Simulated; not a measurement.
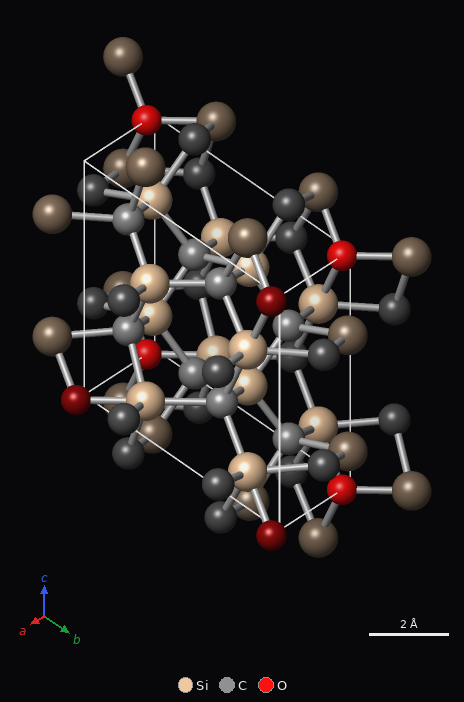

Fig. 1: The input geometry (ball-and-stick view of the cell of the calculation, seen slightly off an axis; neighbours outside the cell are drawn fainter). An atom can appear more than once, as a periodic image. Near neighbours in the periodic cell (some may lie outside the picture): Si has 4 C at 1.81 to 1.90 Å; Si has 4 C at 1.94 to 1.96 Å and 1 O at 1.78 Å; C has 4 Si at 1.81 to 1.96 Å; O has 3 Si at 1.78 Å.

# Si₈C₈O (charge −2): geometry relaxation (part 1 of 2)

- system: Si₈C₈O (defect cell, 17 atoms in the cell, total charge −2)
- method: DFT PBE, scalar-relativistic, plane waves, PAW, no spin polarisation

The structure derives from a Materials Project entry. It belongs to a series of runs on one base structure; here: O interstitial, charge -2, atoms relaxed at the host's cell.

## The input
```yaml
crystal:
  lattice:
    - [0.0, 0.0, 5.0742922929]
    - [-3.0919365161, 5.3553911397, 0.0]
    - [-3.0919365161, -5.3553911397, 0.0]
  atoms:
    - { symbol: Si, position: [0.4970371131, 0.1678815107, 0.3357630215] }
    - { symbol: Si, position: [0.5286610088, 0.6666666667, 0.3333333333] }
    - { symbol: Si, position: [0.4970371131, 0.1678815107, 0.8321184893] }
    - { symbol: Si, position: [0.4970371131, 0.6642369785, 0.8321184893] }
    - { symbol: Si, position: [1.0103217849, 0.8408724318, 0.1591275682] }
    - { symbol: Si, position: [1.0103217849, 0.3182551363, 0.1591275682] }
    - { symbol: Si, position: [1.0103217849, 0.8408724318, 0.6817448637] }
    - { symbol: Si, position: [0.9910396302, 0.3333333333, 0.6666666667] }
    - { symbol: C, position: [0.8604494711, 0.1758243401, 0.3516486802] }
    - { symbol: C, position: [0.8945091942, 0.6666666667, 0.3333333333] }
    - { symbol: C, position: [0.8604494711, 0.1758243401, 0.8241756599] }
    - { symbol: C, position: [0.8604494711, 0.6483513198, 0.8241756599] }
    - { symbol: C, position: [0.3914054069, 0.8274230309, 0.1725769691] }
    - { symbol: C, position: [0.3914054069, 0.3451539383, 0.1725769691] }
    - { symbol: C, position: [0.3914054069, 0.8274230309, 0.6548460617] }
    - { symbol: C, position: [0.3609197247, 0.3333333333, 0.6666666667] }
    - { symbol: O, position: [0.1138957806, 0.0, 0.0] }
  host:
    lattice:
      - [3.0919365161, 0.0, 0.0]
      - [-1.545968258, 2.6776955698, 0.0]
      - [0.0, 0.0, 5.0742922929]
    atoms:
      - { symbol: Si, position: [0.3333333333, 0.6666666667, 0.4995817072] }
      - { symbol: Si, position: [0.6666666667, 0.3333333333, 0.9995817072] }
      - { symbol: C, position: [0.3333333333, 0.6666666667, 0.8754182928] }
      - { symbol: C, position: [0.6666666667, 0.3333333333, 0.3754182928] }
total_charge: -2
basis:
  ecutwfc: 420
  xc_grid: 2
kpoints:
  mp_grid: { grid: [2, 2, 2], shift: [0.0, 0.0, 0.0] }
hamiltonian:
  xc: pbe
scf:
  occupations: { method: gaussian, width: 0.01 }
output:
  forces: true
  stress: false
  eigenvalues: true
  charged_corrections:
    defect_position: [0.16666667, 0.0, 0.0]
    epsilon: [[10.2148, 0.0, 0.0], [0.0, 10.2148, 0.0], [0.0, 0.0, 11.3838]]
  write_density: true
  write_potential: true
  elf: true
  volumetric_format: npy
relax:
  adjacent_minimum: "off"
  f_tol: 0.025
  max_steps: 45
```

Run as:
```bash
dft run input.yaml --threads 4 --pin off --max-ram 10240MiB --backend cpu --events-out ev --progress --plain --runs-dir out
```

## What the program printed
```
Engine: dft, aarch64-unknown-linux-gnu
Pseudopotentials: kind: paw
Pseudopotential: Si, paw, valence charge 4, recommended cutoff 420 eV (normal), Si.paw
Pseudopotential: C, paw, valence charge 4, recommended cutoff 420 eV (normal), C.paw
Pseudopotential: O, paw, valence charge 6, recommended cutoff 420 eV (normal), O.paw
Functional definition: PBE
  parameter kappa = 0.804
  parameter beta = 0.06672455060314922
  exchange = pbe_x(kappa = kappa, mu = beta*pi^2/3)
  correlation = pbe_c(beta = beta)
Crystal: 17 atoms, lattice volume = 168.046 Å³
Basis set: ecut = 420 eV, 3299 PW (Γ), exchange–correlation on 72×90×90 points (8 copies of the dense FFT grid, shifted against one another)
Bands: 53, of which v1, the nominal top of the filled ones, is band 36 counted from 1 (35 counted from 0)
Symmetry: 6 space group operations
Space group: P3m1 (ITA 156), of the structure as read, at distance tolerance 5.5e-5 Å
k-points: 4 of 8
Non-local potential: Si, projectors of the file, l = 0: 2, l = 1: 2, l = 2: 2
Non-local potential: C, projectors of the file, l = 0: 2, l = 1: 2, l = 2: 1
Non-local potential: O, projectors of the file, l = 0: 2, l = 1: 2, l = 2: 1
PAW form: soft (Blöchl's): semilocal exchange-correlation on the pseudo side does not see the compensation charge
PAW one-centre angular grid: Si, 110 points (default); XC on 64 Gauss nodes
PAW one-centre angular grid: C, 110 points (default); XC on 64 Gauss nodes
PAW one-centre angular grid: O, 110 points (default); XC on 64 Gauss nodes
Initial density: superposition of atomic densities (neutral atoms scaled as one to the charged cell's electrons: chi_scale 0, normalization atom), corrected by the library's trained network
Initial wavefunctions: pseudopotential atomic-orbital guess
Functional: x = pbe(κ = 0.804, μ = 0.2195149727645171), c = pbe(β = 0.06672455060314922)
SCF iter   1: F=—  HF=-7637.840852 eV  |F-HF|=—  |Δ(HF+E_count)|=         —  Δρ=2.43e-2  dr2=1.06e0  ethr=1.77e-3  ⟨swp⟩=6.5  Hψ=997  notcnv=0  defer=12
preconditioner: auto → Resta (q_TF=auto, 2.369 Å⁻¹)  ε∞=5.0  [insulator: Δε(μ)=1.559 eV  Ē_g=12.095 eV  σ=0.010 eV  W_gap=1.00  n_scr=32 (ndim 8)  ℏωp=24.3 eV  f_vac=0.000  D(μ)=0.00/eV (n_scr^D=0)  ε∞_Penn≈5.0]
SCF iter   2: F=—  HF=-7637.570577 eV  |F-HF|=—  |Δ(HF+E_count)|=   2.70e-1  Δρ=6.38e-3  dr2=5.72e-2  ethr=1.47e-3  ⟨swp⟩=2.0  Hψ=408  notcnv=0  defer=41
SCF iter   3: F=—  HF=-7637.562079 eV  |F-HF|=—  |Δ(HF+E_count)|=   8.50e-3  Δρ=2.62e-3  dr2=1.34e-2  ethr=7.94e-5  ⟨swp⟩=2.0  Hψ=334  notcnv=0  defer=45
SCF iter   4: F=—  HF=-7637.561120 eV  |F-HF|=—  |Δ(HF+E_count)|=   9.59e-4  Δρ=8.76e-4  dr2=1.32e-3  ethr=1.86e-5  ⟨swp⟩=2.2  Hψ=283  notcnv=0  defer=45
SCF iter   5: F=—  HF=-7637.561050 eV  |F-HF|=—  |Δ(HF+E_count)|=   7.02e-5  Δρ=1.83e-4  dr2=4.92e-5  ethr=1.83e-6  ⟨swp⟩=2.0  Hψ=363  notcnv=0  defer=45
SCF iter   6: F=-7637.561081 eV  HF=-7637.561084 eV  |F-HF|=2.42e-6  |Δ(HF+E_count)|=   3.38e-5  Δρ=5.88e-5  dr2=7.06e-6  ethr=2.17e-8  ⟨swp⟩=19.0  Hψ=2112  notcnv=0
SCF 1 converged in 6 iterations: F = -7637.561081 eV  dr2 = 7.06e-6
  greatest PAW one-centre occupation: 0.881 electrons in one spin orbital (limit 2), on the O atom at site 16 (counted from 0), in its partial waves of l = 0
relax step   1: F+E_penalty+E_count = -7637.56108139 eV  Δ(F+E_penalty+E_count) = +0.000e0 eV  max|allowed force component| = 7.270e-1 eV/Å  Δτ_max = 0.0000 Å  (6 SCF iters, dr2 threshold 1.56e-5 eV, accepted)
Initial density: handed on by an earlier stage of this run
Initial wavefunctions: those handed on with the density
iter 1 solved again at ethr=3.68e-5 eV; its pass at ethr=3.10e-3 eV (dr2=2.65e-2 eV) is discarded
SCF iter   1: F=—  HF=-7637.616395 eV  |F-HF|=—  |Δ(HF+E_count)|=         —  Δρ=3.88e-3  dr2=2.68e-2  ethr=3.68e-5  ⟨swp⟩=2.2  Hψ=672  notcnv=0  defer=45
preconditioner: auto → Resta (q_TF=auto, 2.369 Å⁻¹)  ε∞=4.9  [insulator: Δε(μ)=2.011 eV  Ē_g=12.249 eV  σ=0.010 eV  W_gap=1.00  n_scr=32 (ndim 8)  ℏωp=24.3 eV  f_vac=0.000  D(μ)=0.00/eV (n_scr^D=0)  ε∞_Penn≈4.9]
SCF iter   2: F=—  HF=-7637.610145 eV  |F-HF|=—  |Δ(HF+E_count)|=   6.25e-3  Δρ=2.01e-3  dr2=6.64e-3  ethr=3.68e-5  ⟨swp⟩=2.5  Hψ=264  notcnv=0  defer=45
SCF iter   3: F=—  HF=-7637.608421 eV  |F-HF|=—  |Δ(HF+E_count)|=   1.72e-3  Δρ=5.62e-4  dr2=4.42e-4  ethr=9.22e-6  ⟨swp⟩=2.0  Hψ=305  notcnv=0  defer=45
SCF iter   4: F=—  HF=-7637.608335 eV  |F-HF|=—  |Δ(HF+E_count)|=   8.64e-5  Δρ=1.67e-4  dr2=3.10e-5  ethr=4.59e-8  ⟨swp⟩=18.0  Hψ=2036  notcnv=0
SCF iter   5: F=-7637.608335 eV  HF=-7637.608336 eV  |F-HF|=1.14e-6  |Δ(HF+E_count)|=   7.22e-7  Δρ=4.06e-5  dr2=3.31e-6  ethr=4.31e-8  ⟨swp⟩=12.0  Hψ=1795  notcnv=0
SCF 2 converged in 5 iterations: F = -7637.608335 eV  dr2 = 3.31e-6
relax step   2: F+E_penalty+E_count = -7637.60833465 eV  Δ(F+E_penalty+E_count) = -4.725e-2 eV  max|allowed force component| = 2.465e-1 eV/Å  Δτ_max = 0.0400 Å  (5 SCF iters, dr2 threshold 3.30e-5 eV, accepted)
SCF iter   1: F=—  HF=-7637.613252 eV  |F-HF|=—  |Δ(HF+E_count)|=         —  Δρ=8.28e-4  dr2=1.18e-3  ethr=9.92e-6  ⟨swp⟩=3.0  Hψ=466  notcnv=0  defer=45
preconditioner: auto → Resta (q_TF=auto, 2.369 Å⁻¹)  ε∞=4.9  [insulator: Δε(μ)=2.043 eV  Ē_g=12.255 eV  σ=0.010 eV  W_gap=1.00  n_scr=32 (ndim 8)  ℏωp=24.3 eV  f_vac=0.000  D(μ)=0.00/eV (n_scr^D=0)  ε∞_Penn≈4.9]
SCF iter   2: F=—  HF=-7637.613044 eV  |F-HF|=—  |Δ(HF+E_count)|=   2.08e-4  Δρ=3.42e-4  dr2=1.85e-4  ethr=1.63e-6  ⟨swp⟩=2.2  Hψ=337  notcnv=0  defer=45
SCF iter   3: F=—  HF=-7637.613005 eV  |F-HF|=—  |Δ(HF+E_count)|=   3.92e-5  Δρ=1.17e-4  dr2=2.35e-5  ethr=2.57e-7  ⟨swp⟩=3.0  Hψ=342  notcnv=0  defer=45
SCF iter   4: F=-7637.613002 eV  HF=-7637.613002 eV  |F-HF|=3.30e-7  |Δ(HF+E_count)|=   2.77e-6  Δρ=2.59e-5  dr2=1.29e-6  ethr=5.28e-9  ⟨swp⟩=17.0  Hψ=1780  notcnv=0
SCF 3 converged in 4 iterations: F = -7637.613002 eV  dr2 = 1.29e-6
  Residual-converged pass: ⟨swp⟩=1.0  Hψ=228  notcnv=0  max |occ|·‖R‖ = 7.0e-9 eV (tolerance 1.0e-8 eV)  dr2=1.29e-6  dr2_onsite=2.60e-8  max |Δocc| = 0.0e0
relax step   3: F+E_penalty+E_count = -7637.61300165 eV  Δ(F+E_penalty+E_count) = -4.667e-3 eV  max|allowed force component| = 6.197e-2 eV/Å  Δτ_max = 0.0055 Å  (4 SCF iters, dr2 threshold 3.80e-6 eV, accepted)
SCF iter   1: F=—  HF=-7637.613613 eV  |F-HF|=—  |Δ(HF+E_count)|=         —  Δρ=4.39e-4  dr2=3.14e-4  ethr=4.45e-6  ⟨swp⟩=3.0  Hψ=497  notcnv=0  defer=45
preconditioner: auto → Resta (q_TF=auto, 2.369 Å⁻¹)  ε∞=4.9  [insulator: Δε(μ)=2.047 eV  Ē_g=12.258 eV  σ=0.010 eV  W_gap=1.00  n_scr=32 (ndim 8)  ℏωp=24.3 eV  f_vac=0.000  D(μ)=0.00/eV (n_scr^D=0)  ε∞_Penn≈4.9]
SCF iter   2: F=—  HF=-7637.613542 eV  |F-HF|=—  |Δ(HF+E_count)|=   7.10e-5  Δρ=2.08e-4  dr2=6.69e-5  ethr=4.37e-7  ⟨swp⟩=2.0  Hψ=325  notcnv=0  defer=45
SCF iter   3: F=—  HF=-7637.613574 eV  |F-HF|=—  |Δ(HF+E_count)|=   3.16e-5  Δρ=4.81e-5  dr2=2.92e-6  ethr=9.29e-8  ⟨swp⟩=2.0  Hψ=281  notcnv=0  defer=45
SCF iter   4: F=—  HF=-7637.613574 eV  |F-HF|=—  |Δ(HF+E_count)|=   2.25e-7  Δρ=1.64e-5  dr2=4.57e-7  ethr=4.06e-9  ⟨swp⟩=2.0  Hψ=311  notcnv=0  defer=45
SCF iter   5: F=-7637.613574 eV  HF=-7637.613574 eV  |F-HF|=4.22e-8  |Δ(HF+E_count)|=   3.33e-8  Δρ=7.27e-6  dr2=8.33e-8  ethr=1.39e-10  ⟨swp⟩=15.2  Hψ=1493  notcnv=0
SCF 4 converged in 5 iterations: F = -7637.613574 eV  dr2 = 8.33e-8
relax step   4: F+E_penalty+E_count = -7637.61357370 eV  Δ(F+E_penalty+E_count) = -5.720e-4 eV  max|allowed force component| = 1.257e-2 eV/Å  Δτ_max = 0.0028 Å  (5 SCF iters, accepted)
```

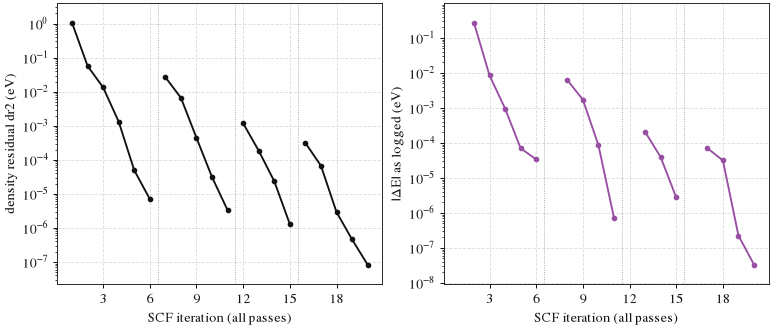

Fig. 2: Convergence of the self-consistent field: density residual dr2 and size of the energy change against the SCF iteration. The dotted lines part the SCF passes of the relaxation: geometry steps, rejected trials and re-solves on a re-selected basis. The passes take 6, 5, 4 and 5 iterations.

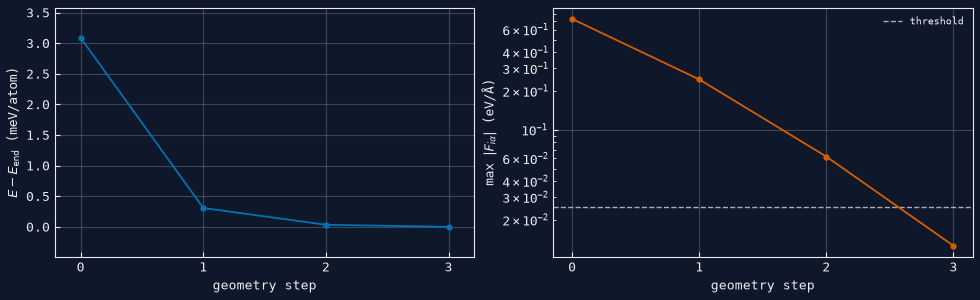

Fig. 3: Progress of the relaxation, step by step (the first geometry is step 0 here and step 1 in the log).

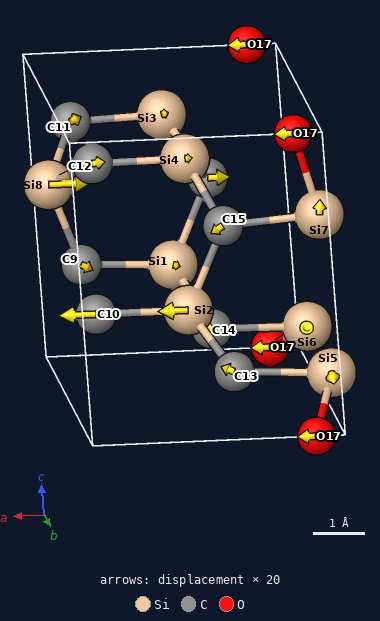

Fig. 4: The starting structure with the displacements as yellow arrows, magnified 20 times (ball-and-stick view of the cell of the calculation, seen at an oblique angle). The energy falls by 3.1 meV per atom in 3 geometry steps. The largest force component goes from 0.73 to 0.013 eV/Å. The atom that moves furthest is Si8 (0.044 Å). Largest moves by element: Si 0.044 Å, C 0.039 Å, O 0.020 Å. The cell stays as it was. Among the contacts that change: Si8–C16 1.877 → 1.897 Å, Si5–C13 1.939 → 1.955 Å, Si5–O17 1.784 → 1.774 Å, Si1–C16 1.902 → 1.910 Å. (Atoms are counted from 1 in the order of the input.)

```
SCF converged after 5 iterations
Free energy (F): -7637.613574 eV
Harris-Foulkes:  -7637.613574 eV  (|F-HF|=4.22e-8)
Internal energy: -7637.613574 eV  (E = F + TS)
E sigma→0 (E₀):  -7637.613574 eV
Fermi energy:    11.291544 eV
--- Per-component energies (eV) ---
  E_band       = 274.496742
  E_kinetic    = 1317.412150
  E_local      = -1322.820236  (includes V_loc(G=0)·N_el)
  E_nonlocal   = 471.243949
  E_hartree    = 462.660342
  E_xc         = -944.103998
  E_vxc        = -1003.594561  (∫ρ·V_xc dr)
  E_paw        = -5058.159263  (= ΣΔE_a)
  E_vpaw       = -113.064556  (= ΣTr[D̂ρ^β])
  E_aug_tail   = 0.002718  (compensation charges beyond the density's cutoff)
  E_ewald      = -2563.849235
  E_smearing   = -0.000000  (= −TS)
  E_closure    = 0.000000  (closes the sum)
  E_deformation_potential = -36.784330  (in the stress; not in F)
  Σ components = -7637.613574   (vs F -7637.613574, Δ=0.00e0)
--- Forces (eV/Å), atoms counted from 1 ---
  atom   1  Si     0.00205686     0.00118753     0.01142658
  atom   2  Si     0.00000000     0.00000000     0.00731350
  atom   3  Si     0.00000000    -0.00237506     0.01142658
  atom   4  Si    -0.00205686     0.00118753     0.01142658
  atom   5  Si     0.00000000     0.00259813     0.00612935
  atom   6  Si     0.00225005    -0.00129907     0.00612935
  atom   7  Si    -0.00225005    -0.00129907     0.00612935
  atom   8  Si     0.00000000    -0.00000000     0.00439583
  atom   9  C     -0.00099063    -0.00057194    -0.00465171
  atom  10  C      0.00000000     0.00000000     0.00308793
  atom  11  C      0.00000000     0.00114388    -0.00465171
  atom  12  C      0.00099063    -0.00057194    -0.00465171
  atom  13  C      0.00000000    -0.00319671    -0.01256359
  atom  14  C     -0.00276843     0.00159836    -0.01256359
  atom  15  C      0.00276843     0.00159836    -0.01256359
  atom  16  C      0.00000000    -0.00000000    -0.01179569
  atom  17  O      0.00000000     0.00000000    -0.00391739
  max |Σ_I F_I| component: 1.06e-4 eV/Å
```

Cost: the PBE relaxation behind this (17 atoms in its input) took 3.6 s on 4 threads of Arm Neoverse V1, with a peak memory of 0.49 GiB. The machine was shared, and the program was a development build.
